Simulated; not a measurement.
# Geometry relaxation of AlN (part 1 of 2)

- system: AlN (4 atoms in the cell)
- method: DFT, PBE, plane waves, PAW, no spin polarisation

The structure derives from a Materials Project entry.

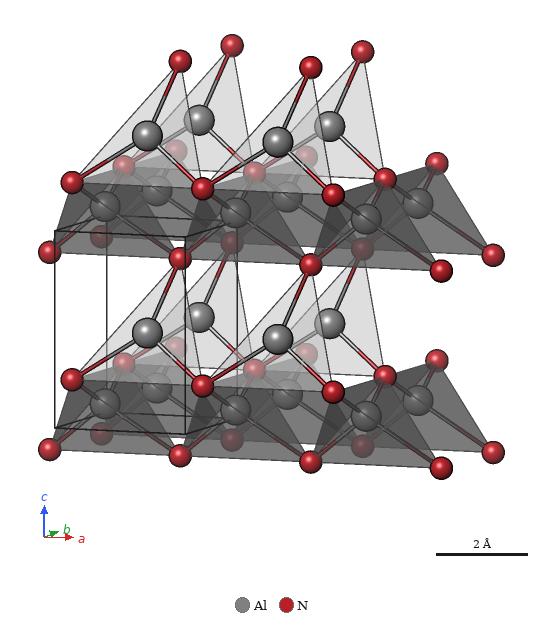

Figure 1. The input geometry (polyhedral view of the cell of the calculation, repeated 2 × 2 × 2, seen slightly off an axis; polyhedra are completed across the faces of the cell).

### The input
```yaml
crystal:
  lattice:
    - [0.0, -2.2015871054, -2.2015871054]
    - [0.0, 2.2015871054, -2.2015871054]
    - [4.4031742107, 0.0, 0.0]
  atoms:
    - { symbol: Al, position: [0.4947181823, 0.5408815937, 0.4535497191] }
    - { symbol: Al, position: [0.0052818177, -0.0408815937, 0.0464502809] }
    - { symbol: "N", position: [-0.0768898579, 0.5304747074, 0.1998625126] }
    - { symbol: "N", position: [0.5768898579, -0.0304747074, 0.8001374874] }
basis:
  ecutwfc: 420
  ecutrho_ratio: 8
kpoints:
  mp_grid: { grid: [8, 8, 6] }
hamiltonian:
  xc: pbe
  pseudopotentials: { kind: paw, source: dft }
scf:
  occupations: { method: gaussian, width: 0.05 }
  initial_density: { chi_scale: 0.0 }
output:
  forces: true
  eigenvalues: true
  stress: true
relax:
  adjacent_minimum: "off"
  f_tol: 0.01
  max_steps: 80
```

Machine: 1 thread of Intel Xeon (Sapphire Rapids), 64 GiB of memory available, shared host.

Run as:
```bash
dft run input.yaml --threads 1 --pin off --max-ram 2560MiB --backend cpu --events-out ev --progress --plain --runs-dir out
```

### The program's output
```
Warning: basis.ecutwfc = 420 eV is below the records' recommended 900 eV, and the density's cutoff is lower with it unless basis.ecutrho_ratio is high enough to keep the records' density cutoff: compare with a run at a higher cutoff
Warning: basis.ecutrho_ratio = 8 (ecutrho = 3360 eV) is below the records' recommended 3600 eV
Warning: output.stress: scf.convergence.dr2_threshold = 1e-7 eV (the SCF's general default) is looser than the 4e-10 eV advised for a printed stress (1e-10 eV for each atom of the cell: 4). What an SCF threshold leaves in a stress goes as its square root, and in the free energy as the threshold itself, and one threshold admits the most on a small cell: of the crystals measured, under no hybrid functional and no lock of the moments, on runs that ended without the residual-converged pass, on stresses that held no estimate of that error, the worst erred by over 100 MPa in a component at 1e-7 eV an atom and by under 5 at 1e-10. Every solve of this run answers to scf.convergence.dr2_threshold, and the tensor of one is reported: a single SCF on the reported geometry and on this run's grids (its basis.xc_grid and basis.ecutrho_ratio typed), with scf.convergence.dr2_threshold at 4e-10 eV or tighter, prints it and tightens no other solve. Else set scf.convergence.dr2_threshold to 4e-10 eV or tighter. The threshold is an SCF's pass mark: one that does not reach it within its budget of iterations ends unconverged, or closes short of it on a stop that the run arms, and scf.convergence.dr2_threshold's page says what that costs each kind of run
Engine: dft, x86_64-unknown-linux-gnu
Pseudopotentials: kind: paw
Pseudopotential: Al, paw, valence charge 11, recommended cutoff 900 eV (normal), Al.paw
Pseudopotential: N, paw, valence charge 5, recommended cutoff 870 eV (normal), N.paw
Functional definition: PBE
  parameter kappa = 0.804
  parameter beta = 0.06672455060314922
  exchange = pbe_x(kappa = kappa, mu = beta*pi^2/3)
  correlation = pbe_c(beta = beta)
Crystal: 4 atoms, lattice volume = 42.684 Å³
Basis set: ecut = 420 eV, 855 PW (Γ), exchange–correlation on 60×60×90 points (8 copies of the dense FFT grid, shifted against one another)
Bands: 20, of which v1, the nominal top of the filled ones, is band 16 counted from 1 (15 counted from 0)
Symmetry: 1 space group operations
Space group: P1 (ITA 1), of the structure as read, at distance tolerance 3.5e-5 Å
k-points: 196 of 384 (time reversal used)
Non-local potential: Al, projectors of the file, l = 0: 2, l = 1: 2, l = 2: 1
Non-local potential: N, projectors of the file, l = 0: 2, l = 1: 2, l = 2: 1, l = 3: 1
PAW form: soft (Blöchl's): semilocal exchange-correlation on the pseudo side does not see the compensation charge
PAW one-centre angular grid: Al, 110 points (default); XC on 64 Gauss nodes
PAW one-centre angular grid: N, 194 points (default); XC on 64 Gauss nodes
Initial density: superposition of atomic densities (chi_scale 0, normalization cell)
Initial wavefunctions: pseudopotential atomic-orbital guess
Functional: x = pbe(κ = 0.804, μ = 0.2195149727645171), c = pbe(β = 0.06672455060314922)
SCF iter   1: F=—  HF=-5629.557882 eV  |F-HF|=—  |Δ(HF+E_count)|=         —  Δρ=1.97e-1  dr2=2.00e1  ethr=3.10e-3  ⟨swp⟩=6.2  Hψ=21112  notcnv=0
preconditioner: auto → none  [insulator: Δε(μ)=2.557 eV  Ē_g=14.073 eV  σ=0.050 eV  W_gap=1.00  n_scr=14 (ndim 8)  ℏωp=22.7 eV  f_vac=0.000  D(μ)=0.00/eV (n_scr^D=0)  ε∞_Penn≈3.6]
SCF iter   2: F=—  HF=-5625.317283 eV  |F-HF|=—  |Δ(HF+E_count)|=    4.24e0  Δρ=1.22e-1  dr2=6.18e0  ethr=3.10e-3  ⟨swp⟩=4.1  Hψ=11783  notcnv=0
SCF iter   3: F=—  HF=-5623.901222 eV  |F-HF|=—  |Δ(HF+E_count)|=    1.42e0  Δρ=3.16e-2  dr2=2.15e-1  ethr=3.10e-3  ⟨swp⟩=3.2  Hψ=8438  notcnv=0
SCF iter   4: F=—  HF=-5623.879056 eV  |F-HF|=—  |Δ(HF+E_count)|=   2.22e-2  Δρ=9.58e-3  dr2=3.32e-2  ethr=6.73e-4  ⟨swp⟩=2.5  Hψ=5917  notcnv=0
SCF iter   5: F=—  HF=-5623.874417 eV  |F-HF|=—  |Δ(HF+E_count)|=   4.64e-3  Δρ=1.44e-3  dr2=1.72e-3  ethr=1.04e-4  ⟨swp⟩=2.0  Hψ=5376  notcnv=0
SCF iter   6: F=—  HF=-5623.873972 eV  |F-HF|=—  |Δ(HF+E_count)|=   4.44e-4  Δρ=3.31e-4  dr2=3.06e-5  ethr=5.39e-6  ⟨swp⟩=2.0  Hψ=5136  notcnv=0
SCF iter   7: F=—  HF=-5623.873980 eV  |F-HF|=—  |Δ(HF+E_count)|=   7.57e-6  Δρ=1.04e-4  dr2=3.10e-6  ethr=7.81e-9  ⟨swp⟩=10.4  Hψ=23384  notcnv=0
SCF iter   8: F=-5623.873981 eV  HF=-5623.873981 eV  |F-HF|=5.20e-9  |Δ(HF+E_count)|=   7.26e-7  Δρ=2.59e-5  dr2=1.89e-7  ethr=7.81e-9  ⟨swp⟩=6.7  Hψ=17117  notcnv=0
SCF 1 converged in 8 iterations: F = -5623.873981 eV  dr2 = 1.89e-7
  greatest PAW one-centre occupation: 0.993 electrons in one spin orbital (limit 2), on the Al atom at site 1 (counted from 0), in its partial waves of l = 1
relax step   1: F+E_penalty+E_count = -5623.87398069 eV  Δ(F+E_penalty+E_count) = +0.000e0 eV  max|allowed force component| = 1.049e1 eV/Å  Δτ_max = 0.0000 Å  (8 SCF iters, dr2 threshold 2.50e-6 eV, accepted)
Initial density: handed on by an earlier stage of this run
Initial wavefunctions: those handed on with the density
iter 1 solved again at ethr=2.41e-3 eV; its pass at ethr=3.10e-3 eV (dr2=7.72e-1 eV) is discarded
SCF iter   1: F=—  HF=-5627.194398 eV  |F-HF|=—  |Δ(HF+E_count)|=         —  Δρ=4.79e-2  dr2=7.72e-1  ethr=2.41e-3  ⟨swp⟩=1.0  Hψ=24828  notcnv=0
preconditioner: auto → none  [insulator: Δε(μ)=2.238 eV  Ē_g=12.652 eV  σ=0.050 eV  W_gap=1.00  n_scr=14 (ndim 8)  ℏωp=22.7 eV  f_vac=0.000  D(μ)=0.00/eV (n_scr^D=0)  ε∞_Penn≈4.2]
SCF iter   2: F=—  HF=-5627.021242 eV  |F-HF|=—  |Δ(HF+E_count)|=   1.73e-1  Δρ=2.09e-2  dr2=1.15e-1  ethr=2.41e-3  ⟨swp⟩=3.0  Hψ=6490  notcnv=0
SCF iter   3: F=—  HF=-5627.015367 eV  |F-HF|=—  |Δ(HF+E_count)|=   5.88e-3  Δρ=1.27e-2  dr2=3.73e-2  ethr=3.60e-4  ⟨swp⟩=3.0  Hψ=7756  notcnv=0
SCF iter   4: F=—  HF=-5627.014483 eV  |F-HF|=—  |Δ(HF+E_count)|=   8.84e-4  Δρ=5.89e-3  dr2=4.76e-3  ethr=1.17e-4  ⟨swp⟩=2.0  Hψ=5280  notcnv=0
SCF iter   5: F=—  HF=-5627.016115 eV  |F-HF|=—  |Δ(HF+E_count)|=   1.63e-3  Δρ=2.05e-3  dr2=5.85e-4  ethr=1.49e-5  ⟨swp⟩=2.2  Hψ=4796  notcnv=0
SCF iter   6: F=—  HF=-5627.016374 eV  |F-HF|=—  |Δ(HF+E_count)|=   2.59e-4  Δρ=4.00e-4  dr2=2.92e-5  ethr=1.83e-6  ⟨swp⟩=2.0  Hψ=5267  notcnv=0
SCF iter   7: F=-5627.016385 eV  HF=-5627.016385 eV  |F-HF|=5.76e-7  |Δ(HF+E_count)|=   1.07e-5  Δρ=8.03e-5  dr2=9.39e-7  ethr=9.11e-8  ⟨swp⟩=8.0  Hψ=18653  notcnv=0
SCF 2 converged in 7 iterations: F = -5627.016385 eV  dr2 = 9.39e-7
  greatest PAW one-centre occupation: 0.992 electrons in one spin orbital (limit 2), on the Al atom at site 1 (counted from 0), in its partial waves of l = 1
relax step   2: F+E_penalty+E_count = -5627.01638539 eV  Δ(F+E_penalty+E_count) = -3.142e0 eV  max|allowed force component| = 4.805e0 eV/Å  Δτ_max = 0.1729 Å  (7 SCF iters, dr2 threshold 1.00e-4 eV, accepted)
SCF iter   1: F=—  HF=-5628.678192 eV  |F-HF|=—  |Δ(HF+E_count)|=         —  Δρ=4.68e-2  dr2=1.08e0  ethr=3.10e-3  ⟨swp⟩=5.3  Hψ=18405  notcnv=0
preconditioner: auto → none  [insulator: Δε(μ)=3.153 eV  Ē_g=13.067 eV  σ=0.050 eV  W_gap=1.00  n_scr=14 (ndim 8)  ℏωp=22.7 eV  f_vac=0.000  D(μ)=0.00/eV (n_scr^D=0)  ε∞_Penn≈4.0]
SCF iter   2: F=—  HF=-5628.316573 eV  |F-HF|=—  |Δ(HF+E_count)|=   3.62e-1  Δρ=1.57e-2  dr2=5.60e-2  ethr=3.10e-3  ⟨swp⟩=2.9  Hψ=7702  notcnv=0
SCF iter   3: F=—  HF=-5628.318937 eV  |F-HF|=—  |Δ(HF+E_count)|=   2.36e-3  Δρ=8.65e-3  dr2=1.54e-2  ethr=1.75e-4  ⟨swp⟩=2.7  Hψ=6209  notcnv=0
SCF iter   4: F=—  HF=-5628.320133 eV  |F-HF|=—  |Δ(HF+E_count)|=   1.20e-3  Δρ=4.14e-3  dr2=3.03e-3  ethr=4.83e-5  ⟨swp⟩=2.0  Hψ=6048  notcnv=0
SCF iter   5: F=—  HF=-5628.320634 eV  |F-HF|=—  |Δ(HF+E_count)|=   5.01e-4  Δρ=1.61e-3  dr2=2.22e-4  ethr=9.46e-6  ⟨swp⟩=2.0  Hψ=4806  notcnv=0
SCF iter   6: F=—  HF=-5628.320908 eV  |F-HF|=—  |Δ(HF+E_count)|=   2.74e-4  Δρ=3.21e-4  dr2=1.55e-5  ethr=6.93e-7  ⟨swp⟩=2.1  Hψ=5396  notcnv=0
SCF iter   7: F=-5628.320918 eV  HF=-5628.320918 eV  |F-HF|=5.54e-7  |Δ(HF+E_count)|=   9.79e-6  Δρ=6.68e-5  dr2=6.78e-7  ethr=4.83e-8  ⟨swp⟩=6.7  Hψ=17095  notcnv=0
SCF 3 converged in 7 iterations: F = -5628.320918 eV  dr2 = 6.78e-7
  greatest PAW one-centre occupation: 0.991 electrons in one spin orbital (limit 2), on the Al atom at site 1 (counted from 0), in its partial waves of l = 1
relax step   3: F+E_penalty+E_count = -5628.32091843 eV  Δ(F+E_penalty+E_count) = -1.305e0 eV  max|allowed force component| = 3.418e-1 eV/Å  Δτ_max = 0.2000 Å  (7 SCF iters, dr2 threshold 1.00e-4 eV, accepted)
SCF iter   1: F=—  HF=-5628.328515 eV  |F-HF|=—  |Δ(HF+E_count)|=         —  Δρ=3.49e-3  dr2=3.52e-3  ethr=1.90e-4  ⟨swp⟩=3.2  Hψ=11244  notcnv=0
preconditioner: auto → none  [insulator: Δε(μ)=3.205 eV  Ē_g=13.040 eV  σ=0.050 eV  W_gap=1.00  n_scr=14 (ndim 8)  ℏωp=22.7 eV  f_vac=0.000  D(μ)=0.00/eV (n_scr^D=0)  ε∞_Penn≈4.0]
SCF iter   2: F=—  HF=-5628.327579 eV  |F-HF|=—  |Δ(HF+E_count)|=   9.36e-4  Δρ=1.37e-3  dr2=2.54e-4  ethr=1.10e-5  ⟨swp⟩=2.0  Hψ=6484  notcnv=0
SCF iter   3: F=—  HF=-5628.327627 eV  |F-HF|=—  |Δ(HF+E_count)|=   4.85e-5  Δρ=5.41e-4  dr2=5.64e-5  ethr=7.94e-7  ⟨swp⟩=2.0  Hψ=5204  notcnv=0
SCF iter   4: F=—  HF=-5628.327631 eV  |F-HF|=—  |Δ(HF+E_count)|=   3.64e-6  Δρ=2.66e-4  dr2=1.36e-5  ethr=1.76e-7  ⟨swp⟩=2.0  Hψ=5424  notcnv=0
SCF iter   5: F=-5628.327632 eV  HF=-5628.327632 eV  |F-HF|=5.63e-7  |Δ(HF+E_count)|=   9.47e-7  Δρ=9.09e-5  dr2=8.05e-7  ethr=2.28e-8  ⟨swp⟩=7.2  Hψ=17881  notcnv=0
SCF 4 converged in 5 iterations: F = -5628.327632 eV  dr2 = 8.05e-7
relax step   4: F+E_penalty+E_count = -5628.32763233 eV  Δ(F+E_penalty+E_count) = -6.714e-3 eV  max|allowed force component| = 2.396e-3 eV/Å  Δτ_max = 0.0163 Å  (5 SCF iters, dr2 threshold 7.30e-6 eV, accepted)
iter 1 solved again at ethr=2.58e-9 eV; its pass at ethr=3.10e-3 eV (dr2=8.26e-7 eV) is discarded
SCF iter   1: F=—  HF=-5628.327546 eV  |F-HF|=—  |Δ(HF+E_count)|=         —  Δρ=9.10e-5  dr2=8.28e-7  ethr=2.58e-9  ⟨swp⟩=1.0  Hψ=12546  notcnv=0
preconditioner: auto → none  [insulator: Δε(μ)=3.213 eV  Ē_g=13.040 eV  σ=0.050 eV  W_gap=1.00  n_scr=14 (ndim 8)  ℏωp=22.7 eV  f_vac=0.000  D(μ)=0.00/eV (n_scr^D=0)  ε∞_Penn≈4.0]
SCF iter   2: F=—  HF=-5628.327632 eV  |F-HF|=—  |Δ(HF+E_count)|=   8.65e-5  Δρ=4.56e-5  dr2=1.59e-7  ethr=2.58e-9  ⟨swp⟩=2.0  Hψ=5096  notcnv=0
SCF iter   3: F=-5628.327632 eV  HF=-5628.327632 eV  |F-HF|=4.03e-9  |Δ(HF+E_count)|=   1.96e-7  Δρ=1.70e-5  dr2=4.67e-8  ethr=3.13e-10  ⟨swp⟩=5.0  Hψ=13999  notcnv=0
SCF 5 converged in 3 iterations: F = -5628.327632 eV  dr2 = 4.67e-8
relax step   5: F+E_penalty+E_count = -5628.32763247 eV  Δ(F+E_penalty+E_count) = -1.451e-7 eV  max|allowed force component| = 2.312e-3 eV/Å  Δτ_max = 0.0000 Å  (3 SCF iters, accepted)
```

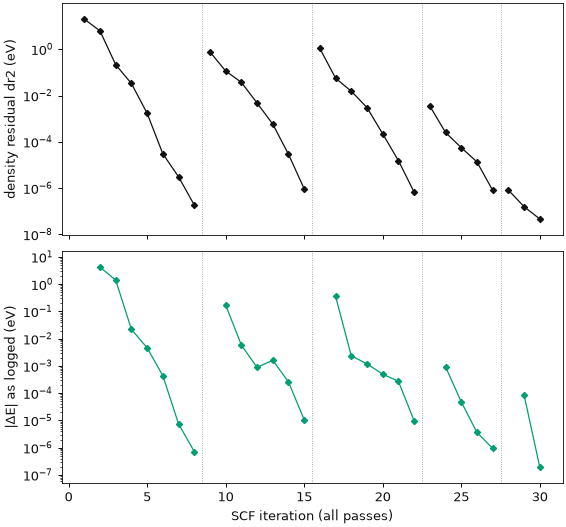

Figure 2. Convergence of the self-consistent field: density residual dr2 and size of the energy change against the SCF iteration. The dotted lines part the SCF passes of the relaxation: geometry steps, rejected trials and re-solves on a re-selected basis. The 5 passes take 3 to 8 iterations each, 30 in all.

The run behind this (4 atoms in its input) needed 60 s of wall time on one thread of Intel Xeon Platinum 8488C (Sapphire Rapids). The machine was shared with other jobs. The program was a development build.
